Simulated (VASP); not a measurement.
# The band structure of InSb

InSb in the cubic space group F4̄3m, a = 6.478 Å. The plot shows bands calculated in VASP with the TB-mBJ functional (a plane-wave cutoff of 350 eV and 6 × 6 × 6 k-points). Dots are the computed points. Zero is the top of the valence band.

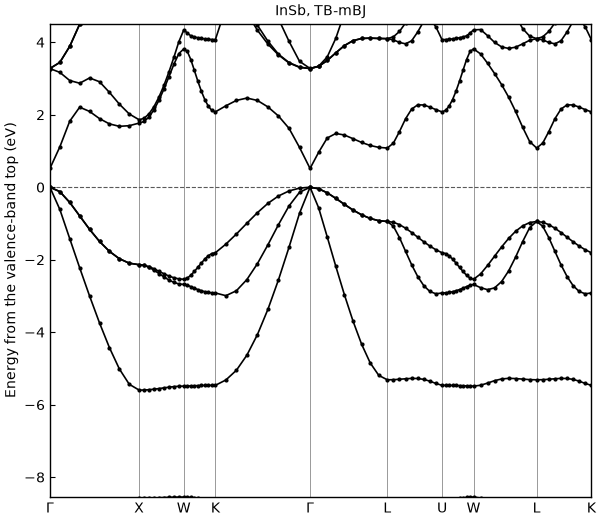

Both band edges lie at Γ on this path. The gap is 0.52 eV and direct on this path, to within 0.01 eV. The uppermost set of filled bands, three in number, spans 5.6 eV on these lines. Spin–orbit coupling is left out; with Sb and In in the crystal it would split and shift some of these bands, gaps included.

Cost of the run (VASP, SCF and bands, TB-mBJ, InSb, 2 atoms, k-mesh 6×6×6, cutoff 350 eV): 15 s of wall time on 4 MPI ranks of Intel Xeon 6975P-C (Granite Rapids), shared host.
